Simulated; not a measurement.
# SrPdSe3: one candidate of a structure search, part 2 of 3

Where does this trial cell of SrPdSe3 go when cell and atoms are let free?

DFT PBE, scalar-relativistic, plane waves, PAW. The steps go on from the part before.

## Step 4: A loose first relaxation

input.yaml

```yaml
crystal:
  lattice:
    - [4.72109113, 0.0, 0.0]
    - [0.0, 4.72109113, 0.0]
    - [0.0, 0.0, 4.72109113]
  atoms:
    - { symbol: Sr, position: [0.5, 0.5, 0.5] }
    - { symbol: Pd, position: [0.0, 0.0, 0.0] }
    - { symbol: Se, position: [0.5, 0.0, 0.0] }
    - { symbol: Se, position: [0.0, 0.0, 0.5] }
    - { symbol: Se, position: [0.0, 0.5, 0.0] }
basis:
  ecutwfc: 420
kpoints:
  mp_grid: { grid: [4, 4, 4] }
hamiltonian:
  xc: pbe
scf:
  occupations: { method: gaussian, width: 0.1 }
  lower_state_search: "off"
output:
  forces: true
  stress: true
  eigenvalues: true
relax:
  adjacent_minimum: "off"
  f_tol: 0.04
  max_steps: 70
  cell: { stress_tol: 0.4 }
```

Command:

```console
$ dft run input.yaml --threads 1 --pin off --max-ram 2048MiB --backend cpu --events-out ev --progress --plain --runs-dir out
```

What it wrote:

```text
Warning: RAYON_NUM_THREADS=1 ignored (pool sized by the plan → 1); use --threads N
Engine: dft, aarch64-unknown-linux-gnu
Pseudopotentials: kind: paw
Pseudopotential: Sr, paw, valence charge 10, recommended cutoff 420 eV (normal), Sr.paw
Pseudopotential: Pd, paw, valence charge 18, recommended cutoff 420 eV (normal), Pd.paw
Pseudopotential: Se, paw, valence charge 16, recommended cutoff 420 eV (normal), Se.paw
Functional definition: PBE
  parameter kappa = 0.804
  parameter beta = 0.06672455060314922
  exchange = pbe_x(kappa = kappa, mu = beta*pi^2/3)
  correlation = pbe_c(beta = beta)
Crystal: 5 atoms, lattice volume = 105.227 Å³
Basis set: ecut = 420 eV, 2103 PW (Γ), exchange–correlation on 64×64×64 points (8 copies of the dense FFT grid, shifted against one another)
Bands: 46, of which v1, the nominal top of the filled ones, is band 38 counted from 1 (37 counted from 0)
Symmetry: 48 space group operations
Space group: Pm-3m (ITA 221), of the structure as read, at distance tolerance 4.7e-5 Å
k-points: 10 of 64
Non-local potential: Sr, projectors of the file, l = 0: 3, l = 1: 2, l = 2: 2
Non-local potential: Pd, projectors of the file, l = 0: 2, l = 1: 2, l = 2: 2, l = 3: 1
Non-local potential: Se, projectors of the file, l = 0: 2, l = 1: 2, l = 2: 3, l = 3: 1
PAW form: soft (Blöchl's): semilocal exchange-correlation on the pseudo side does not see the compensation charge
PAW one-centre angular grid: Sr, 110 points (default); XC on 64 Gauss nodes
PAW one-centre angular grid: Pd, 590 points (default); XC on 64 Gauss nodes
PAW one-centre angular grid: Se, 590 points (default); XC on 64 Gauss nodes
Initial density: superposition of atomic densities (neutral atoms: chi_scale 0, normalization atom), corrected by the library's trained network
Initial wavefunctions: pseudopotential atomic-orbital guess
Functional: x = pbe(κ = 0.804, μ = 0.2195149727645171), c = pbe(β = 0.06672455060314922)
SCF iter   1: F=—  HF=-26926.696609 eV  |F-HF|=—  |Δ(HF+E_count)|=         —  Δρ=2.33e-3  dr2=7.48e-3  ethr=1.77e-3  ⟨swp⟩=7.5  Hψ=1914  notcnv=0  defer=7
preconditioner: auto → Kerker (q_TF=auto, 2.584 Å⁻¹)  [metal: Δε(μ)=0.051 eV  Ē_g=11.406 eV  σ=0.100 eV  W_gap=0.28  n_scr=26 (ndim 8)  ℏωp=21.7 eV  f_vac=0.000  D(μ)=4.62/eV (n_scr^D=32)]
SCF iter   2: F=—  HF=-26926.699114 eV  |F-HF|=—  |Δ(HF+E_count)|=   2.50e-3  Δρ=1.53e-3  dr2=7.36e-3  ethr=9.84e-6  ⟨swp⟩=2.0  Hψ=635  notcnv=0  defer=8
SCF iter   3: F=—  HF=-26926.697950 eV  |F-HF|=—  |Δ(HF+E_count)|=   1.16e-3  Δρ=8.69e-4  dr2=3.20e-3  ethr=9.68e-6  ⟨swp⟩=1.2  Hψ=436  notcnv=0  defer=9
SCF iter   4: F=—  HF=-26926.696899 eV  |F-HF|=—  |Δ(HF+E_count)|=   1.05e-3  Δρ=3.71e-4  dr2=2.84e-4  ethr=4.21e-6  ⟨swp⟩=2.0  Hψ=569  notcnv=0  defer=9
SCF iter   5: F=—  HF=-26926.696848 eV  |F-HF|=—  |Δ(HF+E_count)|=   5.11e-5  Δρ=1.38e-4  dr2=6.14e-5  ethr=3.74e-7  ⟨swp⟩=3.0  Hψ=795  notcnv=0  defer=9
SCF iter   6: F=—  HF=-26926.696664 eV  |F-HF|=—  |Δ(HF+E_count)|=   1.84e-4  Δρ=7.03e-5  dr2=1.26e-5  ethr=8.07e-8  ⟨swp⟩=2.7  Hψ=754  notcnv=0  defer=9
SCF iter   7: F=—  HF=-26926.696660 eV  |F-HF|=—  |Δ(HF+E_count)|=   3.88e-6  Δρ=2.33e-5  dr2=5.95e-7  ethr=1.66e-8  ⟨swp⟩=2.0  Hψ=621  notcnv=0  defer=9
SCF iter   8: F=-26926.696660 eV  HF=-26926.696660 eV  |F-HF|=8.69e-9  |Δ(HF+E_count)|=   2.55e-7  Δρ=5.83e-6  dr2=4.42e-8  ethr=1.32e-10  ⟨swp⟩=8.4  Hψ=2472  notcnv=0
SCF 1 converged in 8 iterations: F = -26926.696660 eV  dr2 = 4.42e-8
relax step   1: F+E_penalty+E_count = -26926.69665957 eV  Δ(F+E_penalty+E_count) = +0.000e0 eV  max|allowed force component| = 1.269e-29 eV/Å  Δτ_max = 0.0000 Å  P = +17.948 GPa  Ω = 105.227 Å³  (8 SCF iters, dr2 threshold 1.00e-7 eV, accepted)
Crystal: 5 atoms, lattice volume = 121.379 Å³
Basis set: ecut = 420 eV, 2373 PW (Γ), exchange–correlation on 64×64×64 points (8 copies of the dense FFT grid, shifted against one another)
Initial density: handed on by an earlier stage of this run
Initial wavefunctions: those handed on with the density
iter 1 solved again at ethr=1.55e-3 eV; its pass at ethr=3.10e-3 eV (dr2=1.18e0 eV) is discarded
SCF iter   1: F=—  HF=-26927.907069 eV  |F-HF|=—  |Δ(HF+E_count)|=         —  Δρ=1.91e-2  dr2=1.18e0  ethr=1.55e-3  ⟨swp⟩=1.3  Hψ=2446  notcnv=0
preconditioner: auto → LDOS  [metal: Δε(μ)=0.077 eV  Ē_g=11.073 eV  σ=0.100 eV  W_gap=0.39  n_scr=26 (ndim 8)  ℏωp=20.2 eV  f_vac=0.014  D(μ)=6.79/eV (n_scr^D=80)  β→1.0]
SCF iter   2: F=—  HF=-26927.675690 eV  |F-HF|=—  |Δ(HF+E_count)|=   2.31e-1  Δρ=1.19e-2  dr2=9.23e-2  ethr=1.55e-3  ⟨swp⟩=3.3  Hψ=773  notcnv=0  defer=1
SCF iter   3: F=—  HF=-26927.667880 eV  |F-HF|=—  |Δ(HF+E_count)|=   7.81e-3  Δρ=2.67e-3  dr2=7.26e-3  ethr=1.21e-4  ⟨swp⟩=2.0  Hψ=919  notcnv=0  defer=3
SCF iter   4: F=—  HF=-26927.667453 eV  |F-HF|=—  |Δ(HF+E_count)|=   4.28e-4  Δρ=6.50e-4  dr2=5.95e-4  ethr=9.55e-6  ⟨swp⟩=2.0  Hψ=808  notcnv=0  defer=3
SCF iter   5: F=—  HF=-26927.667351 eV  |F-HF|=—  |Δ(HF+E_count)|=   1.02e-4  Δρ=2.43e-4  dr2=7.81e-5  ethr=7.83e-7  ⟨swp⟩=2.7  Hψ=826  notcnv=0  defer=3
SCF iter   6: F=—  HF=-26927.667402 eV  |F-HF|=—  |Δ(HF+E_count)|=   5.12e-5  Δρ=4.78e-5  dr2=5.10e-6  ethr=1.03e-7  ⟨swp⟩=2.0  Hψ=802  notcnv=0  defer=3
SCF iter   7: F=-26927.667398 eV  HF=-26927.667398 eV  |F-HF|=6.40e-8  |Δ(HF+E_count)|=   3.76e-6  Δρ=1.34e-5  dr2=2.17e-7  ethr=6.58e-10  ⟨swp⟩=11.3  Hψ=2584  notcnv=0
SCF 2 converged in 7 iterations: F = -26927.667398 eV  dr2 = 2.17e-7
relax step   2: F+E_penalty+E_count = -26927.66739843 eV  Δ(F+E_penalty+E_count) = -9.707e-1 eV  max|allowed force component| = 3.333e-30 eV/Å  Δτ_max = 0.0000 Å  P = +3.159 GPa  Ω = 121.379 Å³  energy of the carried Pulay correction = -2.118e-3 eV  (7 SCF iters, dr2 threshold 5.00e-7 eV, accepted)
Crystal: 5 atoms, lattice volume = 125.487 Å³
Basis set: ecut = 420 eV, 2469 PW (Γ), exchange–correlation on 64×64×64 points (8 copies of the dense FFT grid, shifted against one another)
iter 1 solved again at ethr=9.10e-5 eV; its pass at ethr=3.10e-3 eV (dr2=6.91e-2 eV) is discarded
SCF iter   1: F=—  HF=-26927.729720 eV  |F-HF|=—  |Δ(HF+E_count)|=         —  Δρ=4.68e-3  dr2=6.98e-2  ethr=9.10e-5  ⟨swp⟩=1.8  Hψ=2361  notcnv=0
preconditioner: auto → LDOS  [metal: Δε(μ)=0.048 eV  Ē_g=10.686 eV  σ=0.100 eV  W_gap=0.27  n_scr=26 (ndim 8)  ℏωp=19.9 eV  f_vac=0.012  D(μ)=7.88/eV (n_scr^D=80)  β→1.0]
SCF iter   2: F=—  HF=-26927.718478 eV  |F-HF|=—  |Δ(HF+E_count)|=   1.12e-2  Δρ=2.03e-3  dr2=1.20e-2  ethr=9.10e-5  ⟨swp⟩=1.4  Hψ=464  notcnv=0
SCF iter   3: F=—  HF=-26927.716956 eV  |F-HF|=—  |Δ(HF+E_count)|=   1.52e-3  Δρ=3.05e-4  dr2=1.94e-4  ethr=1.57e-5  ⟨swp⟩=2.0  Hψ=661  notcnv=0
SCF iter   4: F=—  HF=-26927.717078 eV  |F-HF|=—  |Δ(HF+E_count)|=   1.21e-4  Δρ=1.75e-4  dr2=5.31e-5  ethr=2.56e-7  ⟨swp⟩=2.0  Hψ=823  notcnv=0
SCF iter   5: F=—  HF=-26927.717055 eV  |F-HF|=—  |Δ(HF+E_count)|=   2.26e-5  Δρ=4.38e-5  dr2=2.62e-6  ethr=6.99e-8  ⟨swp⟩=2.0  Hψ=799  notcnv=0
SCF iter   6: F=-26927.717055 eV  HF=-26927.717055 eV  |F-HF|=1.23e-7  |Δ(HF+E_count)|=   2.73e-7  Δρ=1.09e-5  dr2=1.95e-7  ethr=6.58e-10  ⟨swp⟩=8.4  Hψ=2349  notcnv=0
SCF 3 converged in 6 iterations: F = -26927.717055 eV  dr2 = 1.95e-7
relax step   3: F+E_penalty+E_count = -26927.71705505 eV  Δ(F+E_penalty+E_count) = -4.966e-2 eV  max|allowed force component| = 3.767e-30 eV/Å  Δτ_max = 0.0000 Å  P = +0.822 GPa  Ω = 125.487 Å³  energy of the carried Pulay correction = -2.609e-3 eV  (6 SCF iters, dr2 threshold 5.00e-7 eV, accepted)
Crystal: 5 atoms, lattice volume = 127.000 Å³
Basis set: ecut = 420 eV, 2517 PW (Γ), exchange–correlation on 64×64×64 points (8 copies of the dense FFT grid, shifted against one another)
iter 1 solved again at ethr=9.66e-6 eV; its pass at ethr=3.10e-3 eV (dr2=7.34e-3 eV) is discarded
SCF iter   1: F=—  HF=-26927.722424 eV  |F-HF|=—  |Δ(HF+E_count)|=         —  Δρ=1.64e-3  dr2=8.72e-3  ethr=9.66e-6  ⟨swp⟩=2.2  Hψ=1961  notcnv=0
preconditioner: auto → LDOS  [metal: Δε(μ)=0.032 eV  Ē_g=10.575 eV  σ=0.100 eV  W_gap=0.18  n_scr=32 (ndim 8)  ℏωp=19.8 eV  f_vac=0.014  D(μ)=7.79/eV (n_scr^D=80)  β→1.0]
SCF iter   2: F=—  HF=-26927.721034 eV  |F-HF|=—  |Δ(HF+E_count)|=   1.39e-3  Δρ=7.70e-4  dr2=1.68e-3  ethr=9.66e-6  ⟨swp⟩=1.4  Hψ=466  notcnv=0
SCF iter   3: F=—  HF=-26927.720850 eV  |F-HF|=—  |Δ(HF+E_count)|=   1.84e-4  Δρ=1.10e-4  dr2=2.18e-5  ethr=2.21e-6  ⟨swp⟩=2.0  Hψ=555  notcnv=0
SCF iter   4: F=—  HF=-26927.721006 eV  |F-HF|=—  |Δ(HF+E_count)|=   1.56e-4  Δρ=6.13e-5  dr2=3.73e-6  ethr=2.87e-8  ⟨swp⟩=2.4  Hψ=848  notcnv=0
SCF iter   5: F=—  HF=-26927.721004 eV  |F-HF|=—  |Δ(HF+E_count)|=   2.14e-6  Δρ=1.80e-5  dr2=7.18e-7  ethr=4.91e-9  ⟨swp⟩=2.0  Hψ=816  notcnv=0
SCF iter   6: F=-26927.721004 eV  HF=-26927.721004 eV  |F-HF|=2.26e-9  |Δ(HF+E_count)|=   1.57e-7  Δρ=4.62e-6  dr2=2.69e-8  ethr=6.58e-10  ⟨swp⟩=6.8  Hψ=1995  notcnv=0
SCF 4 converged in 6 iterations: F = -26927.721004 eV  dr2 = 2.69e-8
relax step   4: F+E_penalty+E_count = -26927.72100404 eV  Δ(F+E_penalty+E_count) = -3.949e-3 eV  max|allowed force component| = 5.281e-30 eV/Å  Δτ_max = 0.0000 Å  P = +0.061 GPa  Ω = 127.000 Å³  energy of the carried Pulay correction = -2.786e-3 eV  (6 SCF iters, dr2 threshold 5.00e-7 eV, accepted)
Basis set: ecut = 420 eV, 2517 PW (Γ), exchange–correlation on 72×72×72 points (8 copies of the dense FFT grid, shifted against one another)
Initial wavefunctions: pseudopotential atomic-orbital guess (no wavefunctions were taken with the density)
iter 1 solved again at ethr=1.37e-6 eV; its pass at ethr=3.10e-3 eV (dr2=1.04e-3 eV) is discarded
SCF iter   1: F=—  HF=-26927.702718 eV  |F-HF|=—  |Δ(HF+E_count)|=         —  Δρ=1.33e-3  dr2=6.43e-5  ethr=1.37e-6  ⟨swp⟩=3.0  Hψ=3074  notcnv=0
preconditioner: auto → LDOS  [metal: Δε(μ)=0.038 eV  Ē_g=10.554 eV  σ=0.100 eV  W_gap=0.21  n_scr=32 (ndim 8)  ℏωp=19.8 eV  f_vac=0.014  D(μ)=7.61/eV (n_scr^D=80)  β→1.0]
SCF iter   2: F=—  HF=-26927.724003 eV  |F-HF|=—  |Δ(HF+E_count)|=   2.13e-2  Δρ=8.35e-5  dr2=1.13e-5  ethr=8.46e-8  ⟨swp⟩=2.0  Hψ=642  notcnv=0
SCF iter   3: F=—  HF=-26927.723994 eV  |F-HF|=—  |Δ(HF+E_count)|=   9.19e-6  Δρ=2.89e-5  dr2=1.30e-6  ethr=1.49e-8  ⟨swp⟩=2.0  Hψ=840  notcnv=0
SCF iter   4: F=—  HF=-26927.723998 eV  |F-HF|=—  |Δ(HF+E_count)|=   4.43e-6  Δρ=1.94e-5  dr2=5.71e-7  ethr=1.71e-9  ⟨swp⟩=2.0  Hψ=839  notcnv=0
SCF iter   5: F=—  HF=-26927.723998 eV  |F-HF|=—  |Δ(HF+E_count)|=   4.12e-8  Δρ=2.79e-6  dr2=1.17e-8  ethr=7.52e-10  ⟨swp⟩=2.2  Hψ=650  notcnv=0
SCF iter   6: F=-26927.723998 eV  HF=-26927.723998 eV  |F-HF|=4.33e-10  |Δ(HF+E_count)|=  6.98e-10  Δρ=9.25e-7  dr2=1.50e-9  ethr=4.21e-12  ⟨swp⟩=5.8  Hψ=1774  notcnv=0
SCF 5 converged in 6 iterations: F = -26927.723998 eV  dr2 = 1.50e-9
relax step   5: F+E_penalty+E_count = -26927.72399831 eV  Δ(F+E_penalty+E_count) = -2.994e-3 eV  max|allowed force component| = 2.472e-30 eV/Å  Δτ_max = 0.0000 Å  P = +0.100 GPa  Ω = 127.000 Å³  stress off target by 9.96e-2 GPa  SCF on the basis re-selected at this cell (its energy is not comparable with the rows above)  (6 SCF iters)
basis re-selected at this cell: Δ(F+E_penalty+E_count) = -2.994e-3 eV, ΔP = +0.039 GPa vs the last step (what re-selecting the basis moved, of the pressure what is left beyond the Pulay correction that the steps carried, after the strain that the cell walked since its last selection, with what the two solves' SCF thresholds leave and, on support functions, any second-order correction that the steps lacked; it is no measure of the basis error at this ecutwfc). The dense FFT grid was sized anew with the basis: this SCF ran on 36×36×36 points, the steps before it on 32×32×32, so part of this shift can come from that change (see relax.cell in the input reference). This SCF's stress stands 9.96e-2 GPa from its target on what of the cell is left free (relax.cell.stress_tol is 4.00e-1 GPa) and its largest allowed force component is 2.47e-30 eV/Å (relax.f_tol is 4.00e-2 eV/Å): within both
SCF converged after 6 iterations
Free energy (F): -26927.723998 eV
Harris-Foulkes:  -26927.723998 eV  (|F-HF|=4.33e-10)
Internal energy: -26927.685962 eV  (E = F + TS)
E sigma→0 (E₀):  -26927.704980 eV
Entropy (-TS):   -0.038036 eV (-7.607 meV/atom)
Fermi energy:    8.748818 eV
--- Per-component energies (eV) ---
  E_band       = -1519.725099
  E_kinetic    = 1111.532464
  E_local      = -11639.785437  (includes V_loc(G=0)·N_el)
  E_nonlocal   = -1366.615963
  E_hartree    = 5378.946285
  E_xc         = -653.612516
  E_vxc        = -666.919613  (∫ρ·V_xc dr)
  E_paw        = -12180.211707  (= ΣΔE_a)
  E_vpaw       = 284.171098  (= ΣTr[D̂ρ^β])
  E_aug_tail   = -0.001650  (compensation charges beyond the density's cutoff)
  E_ewald      = -7577.937438
  E_smearing   = -0.038036  (= −TS)
  E_closure    = -0.000000  (closes the sum)
  Σ components = -26927.723998   (vs F -26927.723998, Δ=0.00e0)
--- Forces (eV/Å), atoms counted from 1 ---
  atom   1  Sr     0.00000000    -0.00000000     0.00000000
  atom   2  Pd     0.00000000    -0.00000000    -0.00000000
  atom   3  Se    -0.00000000    -0.00000000    -0.00000000
  atom   4  Se    -0.00000000     0.00000000     0.00000000
  atom   5  Se    -0.00000000     0.00000000     0.00000000
  max |Σ_I F_I| component: 2.65e-30 eV/Å
--- Stress (GPa, compression-positive) ---
        0.099581      -0.000000       0.000000
       -0.000000       0.099581       0.000000
        0.000000       0.000000       0.099581
  P = ⅓ Tr σ = 0.0996 GPa (0.996 kbar)
--- Band table (eV; the first three rows and the last of 10) ---
  k-point 0: bands = ["-75.6723", "-41.4260", "-41.4260", "-41.4260", "-38.3562", "-38.3556", "-38.3556", "-38.3097", "-38.3097", "-38.3097", "-38.3073", "-38.3073", "-38.3073", "-38.1907", "-38.1907", "-38.1907", "-38.1890", "-38.1890", "-38.1879", "-26.4063", "-8.3536", "-8.3536", "-8.3536", "-4.4695", "-3.0486", "-3.0486", "5.1493", "5.1493", "5.1493", "5.9846", "5.9846", "5.9846", "6.7429", "6.7429", "7.9897", "7.9897", "7.9897", "8.8206", "8.8206", "8.8206", "10.9531", "11.9143", "11.9143", "12.9370", "12.9684", "12.9684"]
  k-point 1: bands = ["-75.6724", "-41.4276", "-41.4260", "-41.4260", "-38.3560", "-38.3556", "-38.3536", "-38.3097", "-38.3093", "-38.3093", "-38.3076", "-38.3076", "-38.3073", "-38.1907", "-38.1907", "-38.1907", "-38.1890", "-38.1889", "-38.1881", "-26.4061", "-8.3746", "-8.3519", "-8.3519", "-4.2641", "-3.1412", "-3.0344", "4.2831", "5.1889", "5.1889", "5.7793", "5.7793", "5.9926", "6.7312", "6.7489", "7.5305", "8.1307", "8.1307", "8.7222", "8.7222", "8.7740", "11.9492", "12.4449", "12.9346", "13.0093", "13.7038", "13.7038"]
  k-point 2: bands = ["-75.6724", "-41.4293", "-41.4260", "-41.4260", "-38.3560", "-38.3556", "-38.3514", "-38.3097", "-38.3085", "-38.3085", "-38.3084", "-38.3084", "-38.3073", "-38.1907", "-38.1907", "-38.1907", "-38.1890", "-38.1886", "-38.1883", "-26.4058", "-8.3953", "-8.3503", "-8.3503", "-3.9720", "-3.3226", "-3.0200", "3.7263", "5.3050", "5.3050", "5.5081", "5.5081", "6.0006", "6.3710", "6.7620", "7.1697", "8.3917", "8.3917", "8.5044", "8.5044", "8.9239", "13.0536", "13.1922", "13.7248", "14.0284", "14.8983", "14.8983"]
  k-point 9: bands = ["-75.6724", "-41.4295", "-41.4295", "-41.4295", "-38.3514", "-38.3514", "-38.3514", "-38.3084", "-38.3084", "-38.3084", "-38.3083", "-38.3083", "-38.3083", "-38.1910", "-38.1905", "-38.1905", "-38.1886", "-38.1886", "-38.1886", "-26.4049", "-8.3708", "-8.3708", "-8.3708", "-3.2375", "-3.2375", "-3.2375", "2.9215", "3.9536", "3.9536", "4.4171", "4.4171", "4.4171", "7.8212", "7.8212", "7.8212", "9.4331", "9.4331", "9.4331", "11.6338", "12.4722", "12.4722", "13.0385", "13.0385", "13.0385", "14.0899", "14.0899"]
--- Relaxed structure (4 steps of the walk, 4 accepted, 1 SCFs on fresh bases) ---
  F+E_penalty+E_count = -26927.72399831 eV   max|allowed force component| = 2.472e-30 eV/Å   (the final SCF, on the basis selected at the relaxed cell)
  cell:  # Å, volume = 126.9997 Å³
    - [5.026521365336245, -1.4133517143966745e-33, 1.2839532962581571e-33]
    - [-8.997703958934118e-34, 5.026521365336245, 0.0]
    - [1.5407439555097885e-33, 0.0, 5.026521365336245]
  atoms:
    - { symbol: Sr, position: [0.5, 0.5, 0.5] }
    - { symbol: Pd, position: [7.2239676155194224e-37, 2.9745749004088655e-37, 2.3371659931391807e-37] }
    - { symbol: Se, position: [0.5, 1.8378623491827697e-36, -2.4434008110374402e-37] }
    - { symbol: Se, position: [2.209684211754536e-36, 7.755141704594785e-37, 0.5] }
    - { symbol: Se, position: [-2.6771174103350553e-36, 0.5, -6.692793525897773e-37] }
```

Run time: 20 s. Hardware: 1 thread of Arm Neoverse V1, shared host; peak memory 0.4 GiB.

Relaxation path:

```csv
step,energy from step 1 (eV/cell),largest force component (eV/Å),pressure (GPa),volume (Å³)
1,0.0000,0.0000,17.95,105.23
2,-0.9707,0.0000,3.16,121.38
3,-1.0204,0.0000,0.82,125.49
4,-1.0243,0.0000,0.06,127.00
5,-1.0273,0.0000,0.10,127.00
```

Step 1 is the start. Step 5 repeats the geometry before it on a plane-wave basis chosen anew for that cell, so its energy need not be comparable with the rows above.

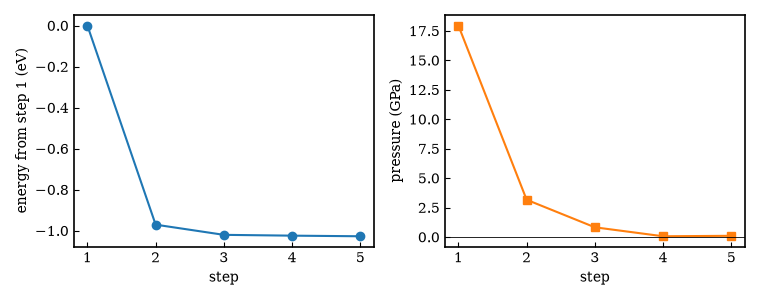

Energy and pressure along the relaxation.

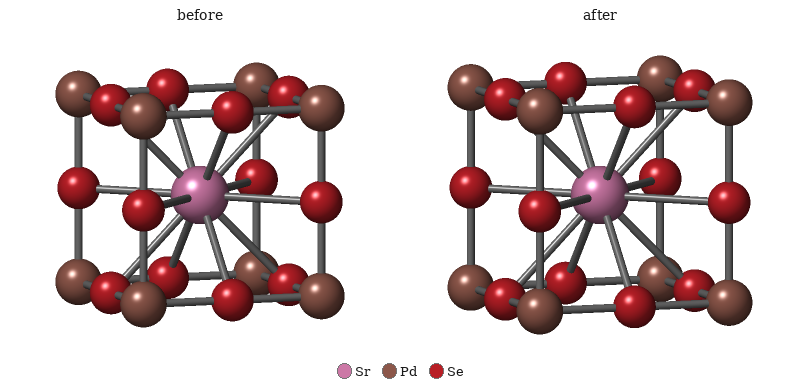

The structure before (left) and after (right) the relaxation, drawn at the same scale.

|  | before | after | change |
| --- | --- | --- | --- |
| a (Å) | 4.721 | 5.027 | +6.5 % |
| b (Å) | 4.721 | 5.027 | +6.5 % |
| c (Å) | 4.721 | 5.027 | +6.5 % |
| volume (Å³/atom) | 21.05 | 25.40 | +20.7 % |
| shortest distance (Å) | 2.361 | 2.513 | +6.5 % |
| space group (0.01 Å) | Pm-3m | Pm-3m | same |

The run keeps the 48 symmetry operations of the start, so it could not have lowered the symmetry.

## Step 5: Spin check on a coarse mesh

input.yaml

```yaml
crystal:
  lattice:
    - [5.0265213653, 0.0, 0.0]
    - [0.0, 5.0265213653, 0.0]
    - [0.0, 0.0, 5.0265213653]
  atoms:
    - { symbol: Sr, position: [0.5, 0.5, 0.5] }
    - { symbol: Pd, position: [0.0, 0.0, 0.0], spin: 1.0 }
    - { symbol: Se, position: [0.5, 0.0, 0.0] }
    - { symbol: Se, position: [0.0, 0.0, 0.5] }
    - { symbol: Se, position: [0.0, 0.5, 0.0] }
basis:
  ecutwfc: 420
kpoints:
  mp_grid: { grid: [4, 4, 4] }
hamiltonian:
  xc: pbe
scf:
  occupations: { method: gaussian, width: 0.1 }
  lower_state_search: "off"
output:
  forces: true
  stress: true
  eigenvalues: true
  populations: true
magnetization:
  spin_polarized: true
```

Command:

```console
$ dft run input.yaml --threads 1 --pin off --max-ram 2048MiB --backend cpu --events-out ev --progress --plain --runs-dir out
```

What it wrote, shortened:

```text
[...]
SCF converged after 18 iterations
Magnetization: -0.0000 μB (38.0000 up, 38.0000 down)
Absolute magnetization: 0.0000 μB (∫|ρ↑−ρ↓|, with the PAW one-centre terms)
Spin contamination: 0.0000 ħ² per cell (⟨S²⟩ above its minimum at these occupations)
[...]
        0.000000       0.099588       0.000000
        0.000000       0.000000       0.099588
  P = ⅓ Tr σ = 0.0996 GPa (0.996 kbar)
--- Band table (eV; the first three rows and the last of 20) ---
[...]
--- Löwdin populations: 5 sites ---
  site symbol       q [e]    m [muB]
     0     Sr      8.4158     0.0000
     1     Pd     17.0703    -0.0000
     2     Se     16.6928    -0.0000
     3     Se     16.6928    -0.0000
     4     Se     16.6928    -0.0000
  spilling = 0.005729 (of n_electrons = 76.000000)
```

Run time: 18 s. Hardware: 1 thread of Arm Neoverse V1, shared host; peak memory 0.43 GiB.

Site by site:

```tsv
atom	Löwdin electrons
Sr1	8.42
Pd2	17.07
Se3	16.69
Se4	16.69
Se5	16.69
```

The Löwdin counts miss 0.44 of the 76 electrons, which the atomic orbitals do not span, so they are no charges.

The same cell is solved with trial moments on Pd. The largest site moment that stays is 0.00 μB and the cell's total 0.00 μB. The workflow keeps spin only above 0.25 μB on a site, so the next run goes without spin.

(Part 2 of 3 ends here.)
